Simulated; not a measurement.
# BSiO (doublet): PBE, r2SCAN, PBE0, B3LYP, wB97M-V, B2PLYP, RPA-PBE over vertical spin and charge gaps, cc-pVTZ

How well do these functionals follow the top wave-function level for BSiO (doublet) over vertical spin and charge gaps?

The runs use an electronic-structure code, Gaussian basis; cc-pVTZ, all electrons in the functionals, frozen cores in the correlation of double hybrids and RPA.

To be run: PBE, r2SCAN, PBE0, B3LYP, wB97M-V, B2PLYP, RPA-PBE, at charge 0, doublet; charge 0, quartet; charge 1, singlet; charge 1, triplet.

7 further runs of the same task are left out: 2 for a known fault of the program, 5 set aside as unsound or not needed.

## 1. The geometry

The geometry is a PBE0/def2-TZVP stationary point (not a proven minimum).

3 atoms, charge 0, spin multiplicity 2.

Atoms are counted from 1 here; the program's logs count them from 0.

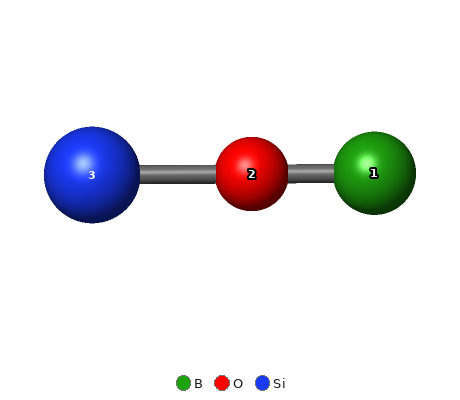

The structure; boron green, oxygen red, silicon blue; atoms are numbered from 1 in the order of the file.

Coordinates:

```xyz
3

B     0.0000    0.0000   -1.4214
O     0.0000    0.0000   -0.1292
Si    0.0000    0.0000    1.5506
```

No dispersion term is added; wB97M-V holds VV10 nonlocal correlation. B3LYP takes the VWN-RPA correlation.

The geometry shown and the zero of energy belong to the point charge 0, doublet. The yardstick, UCCSDT(Q), and other wave-function levels (R restricted, U unrestricted, valence and pair active spaces) come from earlier runs.

## 2. PBE, charge 0, doublet

in.yaml

```yaml
crystal:
  periodic: [false, false, false]
  atoms:
    - {symbol: B, position_ang: [0.000000, 0.000000, -1.421400]}
    - {symbol: O, position_ang: [0.000000, 0.000000, -0.129200]}
    - {symbol: Si, position_ang: [0.000000, 0.000000, 1.550600]}
basis:
  gaussian: {orbitals: cc-pVTZ}
magnetization: {spin_polarized: true, initial_magnetization: 1}
hamiltonian: {xc: {name: PBE}}
output: {orbitals: {seedname: orbitals}}
```

Started as:

```sh
dft run in.yaml --threads 2 --pin off --events-out ev --progress --plain --max-ram 24576MiB --backend cuda --devices 0, --max-vram 18GiB
```

The log of the run (excerpt; [...] marks lines left out):

```text
Functional definition: PBE
  name "PBE"
  cite "Perdew, Burke & Ernzerhof, Phys. Rev. Lett. 77, 3865 (1996) doi:10.1103/PhysRevLett.77.3865"
  parent pbe
[...]
654 factors; their error is unknown
[...]
mean field -10592.58086639 eV, -389.2701669307 hartree, gradient 4.2e-5 eV, S^2 0.755505; 7 other end points of the search recorded, 0 dependent functions left out
reference -10592.58089581 eV, -389.2701680118 hartree; 14, 13 occupied and 80, 81 virtual orbitals, 654 factors
Total energy: -10592.58089581 eV, -389.2701680118 hartree
```

It took 16 s on 1 × H100 (card shared with other runs) with 2 threads of AMD EPYC 7R13, shared host; peak host memory 0.76 GiB.

From the report: ⟨S²⟩ of the determinant 0.756 (pure doublet: 0.75).

## 3. PBE, charge 0, quartet

Changes to in.yaml since step 2:

```diff
@@ -8,3 +8,3 @@
   gaussian: {orbitals: cc-pVTZ}
-magnetization: {spin_polarized: true, initial_magnetization: 1}
+magnetization: {spin_polarized: true, initial_magnetization: 3}
 hamiltonian: {xc: {name: PBE}}
```

Launched as before.

The log of the run (excerpt; [...] marks lines left out):

```text
Functional definition: PBE
  name "PBE"
  cite "Perdew, Burke & Ernzerhof, Phys. Rev. Lett. 77, 3865 (1996) doi:10.1103/PhysRevLett.77.3865"
  parent pbe
[...]
654 factors; their error is unknown
[...]
mean field -10590.86224929 eV, -389.2070089170 hartree, gradient 4.1e-5 eV, S^2 3.770252; 4 other end points of the search recorded, 0 dependent functions left out
reference -10590.86228212 eV, -389.2070101236 hartree; 15, 12 occupied and 79, 82 virtual orbitals, 654 factors
Total energy: -10590.86228212 eV, -389.2070101236 hartree
```

It took 12 s on 1 × H100 (card shared with other runs) with 2 threads of AMD EPYC 7R13, shared host; peak host memory 0.76 GiB.

From the report: ⟨S²⟩ of the determinant 3.770 (pure quartet: 3.75).

From charge 0, doublet: +1.719 eV.

## 4. PBE, charge 1, singlet

Changes to in.yaml since step 3:

```diff
@@ -8,3 +8,4 @@
   gaussian: {orbitals: cc-pVTZ}
-magnetization: {spin_polarized: true, initial_magnetization: 3}
+total_charge: 1
+magnetization: {spin_polarized: true, initial_magnetization: 0}
 hamiltonian: {xc: {name: PBE}}
```

Started as:

```sh
dft run in.yaml --threads 1 --pin off --events-out ev --progress --plain --max-ram 4096MiB --backend cpu
```

The log of the run (excerpt; [...] marks lines left out):

```text
Functional definition: PBE
  name "PBE"
  cite "Perdew, Burke & Ernzerhof, Phys. Rev. Lett. 77, 3865 (1996) doi:10.1103/PhysRevLett.77.3865"
  parent pbe
[...]
654 factors; their error is unknown
[...]
mean field -10584.74862962 eV, -388.9823375381 hartree, gradient 6.2e-6 eV, S^2 0.271130; 19 other end points of the search recorded, 0 dependent functions left out
reference -10584.74866145 eV, -388.9823387081 hartree; 13, 13 occupied and 81, 81 virtual orbitals, 654 factors
Total energy: -10584.74866145 eV, -388.9823387081 hartree
```

It took 14 s on 1 thread of AMD EPYC 7R13, shared host.

From the report: ⟨S²⟩ of the determinant 0.271 (pure singlet: 0.00).

From charge 0, doublet: +7.832 eV.

## 5. PBE, charge 1, triplet

Changes to in.yaml since step 4:

```diff
@@ -9,3 +9,3 @@
 total_charge: 1
-magnetization: {spin_polarized: true, initial_magnetization: 0}
+magnetization: {spin_polarized: true, initial_magnetization: 2}
 hamiltonian: {xc: {name: PBE}}
```

Started as:

```sh
dft run in.yaml --threads 2 --pin off --events-out ev --progress --plain --max-ram 24576MiB --backend cuda --devices 0, --max-vram 18GiB
```

The log of the run (excerpt; [...] marks lines left out):

```text
Functional definition: PBE
  name "PBE"
  cite "Perdew, Burke & Ernzerhof, Phys. Rev. Lett. 77, 3865 (1996) doi:10.1103/PhysRevLett.77.3865"
  parent pbe
[...]
654 factors; their error is unknown
[...]
mean field -10583.86193943 eV, -388.9497522748 hartree, gradient 8.3e-5 eV, S^2 2.012946; 2 other end points of the search recorded, 0 dependent functions left out
reference -10583.86197544 eV, -388.9497535980 hartree; 14, 12 occupied and 80, 82 virtual orbitals, 654 factors
Total energy: -10583.86197544 eV, -388.9497535980 hartree
```

Wall time 8 s (1 × H100 (card shared with other runs) with 2 threads of AMD EPYC 7R13, shared host); peak host memory 0.76 GiB.

From the report: ⟨S²⟩ of the determinant 2.013 (pure triplet: 2.00).

From charge 0, doublet: +8.719 eV.

## 6. r2SCAN, charge 0, doublet

Changes to in.yaml since step 5:

```diff
@@ -8,5 +8,3 @@
   gaussian: {orbitals: cc-pVTZ}
-total_charge: 1
-magnetization: {spin_polarized: true, initial_magnetization: 2}
-hamiltonian: {xc: {name: PBE}}
-output: {orbitals: {seedname: orbitals}}
+magnetization: {spin_polarized: true, initial_magnetization: 1}
+hamiltonian: {xc: {name: r2SCAN}}
```

Same command.

The log of the run (excerpt; [...] marks lines left out):

```text
Functional definition: r2SCAN
  name "r2SCAN"
  cite "Furness, Kaplan, Ning, Perdew & Sun, J. Phys. Chem. Lett. 11, 8208 (2020) doi:10.1021/acs.jpclett.0c02405"
  cite "Furness, Kaplan, Ning, Perdew & Sun, J. Phys. Chem. Lett. 11, 9248 (2020) doi:10.1021/acs.jpclett.0c03077"
  parent r2scan
[...]
654 factors; their error is unknown
[...]
mean field -10597.56640126 eV, -389.4533819578 hartree, gradient 2.2e-5 eV, S^2 0.761608; 12 other end points of the search recorded, 0 dependent functions left out
reference -10597.56641198 eV, -389.4533823517 hartree; 14, 13 occupied and 80, 81 virtual orbitals, 654 factors
Total energy: -10597.56641198 eV, -389.4533823517 hartree
```

Run time: 15 s. Hardware: 1 × H100 (card shared with other runs) with 2 threads of AMD EPYC 7R13, shared host; peak host memory 0.78 GiB.

From the report: ⟨S²⟩ of the determinant 0.762 (pure doublet: 0.75).

## 7. r2SCAN, charge 0, quartet

Changes to in.yaml since step 6:

```diff
@@ -8,3 +8,3 @@
   gaussian: {orbitals: cc-pVTZ}
-magnetization: {spin_polarized: true, initial_magnetization: 1}
+magnetization: {spin_polarized: true, initial_magnetization: 3}
 hamiltonian: {xc: {name: r2SCAN}}
```

The command is unchanged.

The log of the run (excerpt; [...] marks lines left out):

```text
Functional definition: r2SCAN
  name "r2SCAN"
  cite "Furness, Kaplan, Ning, Perdew & Sun, J. Phys. Chem. Lett. 11, 8208 (2020) doi:10.1021/acs.jpclett.0c02405"
  cite "Furness, Kaplan, Ning, Perdew & Sun, J. Phys. Chem. Lett. 11, 9248 (2020) doi:10.1021/acs.jpclett.0c03077"
  parent r2scan
[...]
654 factors; their error is unknown
[...]
mean field -10595.96744245 eV, -389.3946213053 hartree, gradient 7.3e-5 eV, S^2 3.791729; 4 other end points of the search recorded, 0 dependent functions left out
reference -10595.96745435 eV, -389.3946217426 hartree; 15, 12 occupied and 79, 82 virtual orbitals, 654 factors
Total energy: -10595.96745435 eV, -389.3946217426 hartree
```

It took 17 s on 1 × H100 (card shared with other runs) with 2 threads of AMD EPYC 7R13, shared host; peak host memory 0.79 GiB.

From the report: ⟨S²⟩ of the determinant 3.792 (pure quartet: 3.75).

From charge 0, doublet: +1.599 eV.

## 8. r2SCAN, charge 1, singlet

Changes to in.yaml since step 7:

```diff
@@ -8,3 +8,5 @@
   gaussian: {orbitals: cc-pVTZ}
-magnetization: {spin_polarized: true, initial_magnetization: 3}
+total_charge: 1
+magnetization: {spin_polarized: true, initial_magnetization: 0}
 hamiltonian: {xc: {name: r2SCAN}}
+output: {forces: true}
```

Started as:

```sh
dft run in.yaml --threads 1 --pin off --events-out ev --progress --plain --max-ram 4096MiB --backend cpu
```

The log of the run:

```text
Functional definition: r2SCAN
  name "r2SCAN"
  cite "Furness, Kaplan, Ning, Perdew & Sun, J. Phys. Chem. Lett. 11, 8208 (2020) doi:10.1021/acs.jpclett.0c02405"
  cite "Furness, Kaplan, Ning, Perdew & Sun, J. Phys. Chem. Lett. 11, 9248 (2020) doi:10.1021/acs.jpclett.0c03077"
  parent r2scan
  parameter k0 = 0.174
  parameter k1 = 0.065
  parameter a1 = 4.9479
  exchange = r2scan_x(k0 = k0, k1 = k1, a1 = a1)
  correlation = r2scan_c
654 factors; their error is unknown
mean field evaluation 1: about -10570.7912 eV, gradient 7.5e1 eV
mean field evaluation 2: about -10392.9714 eV, gradient 1.5e2 eV
mean field evaluation 4: about -10564.2898 eV, gradient 4.0e1 eV
mean field evaluation 8: about -10589.5786 eV, gradient 3.0e-1 eV
mean field evaluation 16: about -10589.5517 eV, gradient 9.2e-6 eV
mean field evaluation 32: about -10589.6085 eV, gradient 2.4e-5 eV
mean field evaluation 64: about -10589.5517 eV, gradient 1.1e-1 eV
mean field evaluation 96: about -10588.2361 eV, gradient 4.2e0 eV
mean field evaluation 128: about -10589.3922 eV, gradient 2.1e0 eV
mean field evaluation 160: about -10589.4586 eV, gradient 2.3e0 eV
mean field -10589.60851784 eV, -389.1609351360 hartree, gradient 3.3e-8 eV, S^2 0.313742; 20 other end points of the search recorded, 0 dependent functions left out
the calculation of the forces begins
reference -10589.60853000 eV, -389.1609355830 hartree; 13, 13 occupied and 81, 81 virtual orbitals, 654 factors
WARN: the results are in doubt because the forces break the atoms' symmetry
Total energy: -10589.60853000 eV, -389.1609355830 hartree
Atom 0 at     0.000000     0.000000    -1.421400 Å, force     0.020339     0.002538    -2.393717 eV/Å
Atom 1 at     0.000000     0.000000    -0.129200 Å, force    -0.035984    -0.004490     4.347606 eV/Å
Atom 2 at     0.000000     0.000000     1.550600 Å, force     0.015646     0.001952    -1.953888 eV/Å
Dipole moment:    -0.005559    -0.000695     0.939059 e Å
In doubt: the forces break the atoms' symmetry
```

Wall time 45 s (1 thread of AMD EPYC 7R13, shared host).

From the report: ⟨S²⟩ of the determinant 0.314 (pure singlet: 0.00). Mind the lines of doubt at the end of the log.

From charge 0, doublet: +7.958 eV.

## 9. r2SCAN, charge 1, triplet

Changes to in.yaml since step 8:

```diff
@@ -9,4 +9,3 @@
 total_charge: 1
-magnetization: {spin_polarized: true, initial_magnetization: 0}
+magnetization: {spin_polarized: true, initial_magnetization: 2}
 hamiltonian: {xc: {name: r2SCAN}}
-output: {forces: true}
```

Started as:

```sh
dft run in.yaml --threads 2 --pin off --events-out ev --progress --plain --max-ram 24576MiB --backend cuda --devices 0, --max-vram 18GiB
```

The log of the run (excerpt; [...] marks lines left out):

```text
Functional definition: r2SCAN
  name "r2SCAN"
  cite "Furness, Kaplan, Ning, Perdew & Sun, J. Phys. Chem. Lett. 11, 8208 (2020) doi:10.1021/acs.jpclett.0c02405"
  cite "Furness, Kaplan, Ning, Perdew & Sun, J. Phys. Chem. Lett. 11, 9248 (2020) doi:10.1021/acs.jpclett.0c03077"
  parent r2scan
[...]
654 factors; their error is unknown
[...]
mean field -10588.92802621 eV, -389.1359275300 hartree, gradient 3.7e-5 eV, S^2 2.024316; 1 other end points of the search recorded, 0 dependent functions left out
reference -10588.92803982 eV, -389.1359280302 hartree; 14, 12 occupied and 80, 82 virtual orbitals, 654 factors
Total energy: -10588.92803982 eV, -389.1359280302 hartree
```

Wall time 11 s (1 × H100 (card shared with other runs) with 2 threads of AMD EPYC 7R13, shared host); peak host memory 0.78 GiB.

From the report: ⟨S²⟩ of the determinant 2.024 (pure triplet: 2.00).

From charge 0, doublet: +8.638 eV.

## 10. PBE0, charge 0, doublet

Changes to in.yaml since step 9:

```diff
@@ -8,4 +8,4 @@
   gaussian: {orbitals: cc-pVTZ}
-total_charge: 1
-magnetization: {spin_polarized: true, initial_magnetization: 2}
-hamiltonian: {xc: {name: r2SCAN}}
+magnetization: {spin_polarized: true, initial_magnetization: 1}
+hamiltonian: {xc: {name: PBE0}}
+output: {orbitals: {seedname: orbitals}}
```

Same command.

The log of the run (excerpt; [...] marks lines left out):

```text
Functional definition: PBE0
  name "PBE0"
  cite "Adamo & Barone, J. Chem. Phys. 110, 6158 (1999) doi:10.1063/1.478522"
  cite "Perdew, Burke & Ernzerhof, Phys. Rev. Lett. 77, 3865 (1996) doi:10.1103/PhysRevLett.77.3865"
  parent pbe
[...]
663 factors; their error is unknown
[...]
mean field -10593.32557479 eV, -389.2975344596 hartree, gradient 1.6e-5 eV, S^2 0.757968; 1 other end points of the search recorded, 0 dependent functions left out
reference -10593.32559708 eV, -389.2975352788 hartree; 14, 13 occupied and 80, 81 virtual orbitals, 663 factors
Total energy: -10593.32559708 eV, -389.2975352788 hartree
```

It took 13 s on 1 × H100 (card shared with other runs) with 2 threads of AMD EPYC 7R13, shared host; peak host memory 0.77 GiB.

From the report: ⟨S²⟩ of the determinant 0.758 (pure doublet: 0.75).

## 11. PBE0, charge 0, quartet

Changes to in.yaml since step 10:

```diff
@@ -8,3 +8,3 @@
   gaussian: {orbitals: cc-pVTZ}
-magnetization: {spin_polarized: true, initial_magnetization: 1}
+magnetization: {spin_polarized: true, initial_magnetization: 3}
 hamiltonian: {xc: {name: PBE0}}
```

Same command.

The log of the run (excerpt; [...] marks lines left out):

```text
Functional definition: PBE0
  name "PBE0"
  cite "Adamo & Barone, J. Chem. Phys. 110, 6158 (1999) doi:10.1063/1.478522"
  cite "Perdew, Burke & Ernzerhof, Phys. Rev. Lett. 77, 3865 (1996) doi:10.1103/PhysRevLett.77.3865"
  parent pbe
[...]
663 factors; their error is unknown
[...]
mean field -10591.31403177 eV, -389.2236116171 hartree, gradient 1.0e-5 eV, S^2 3.783836; 1 other end points of the search recorded, 0 dependent functions left out
reference -10591.31405698 eV, -389.2236125435 hartree; 15, 12 occupied and 79, 82 virtual orbitals, 663 factors
Total energy: -10591.31405698 eV, -389.2236125435 hartree
```

Wall time 11 s (1 × H100 (card shared with other runs) with 2 threads of AMD EPYC 7R13, shared host); peak host memory 0.77 GiB.

From the report: ⟨S²⟩ of the determinant 3.784 (pure quartet: 3.75).

From charge 0, doublet: +2.012 eV.

[end of part 1 of 3]
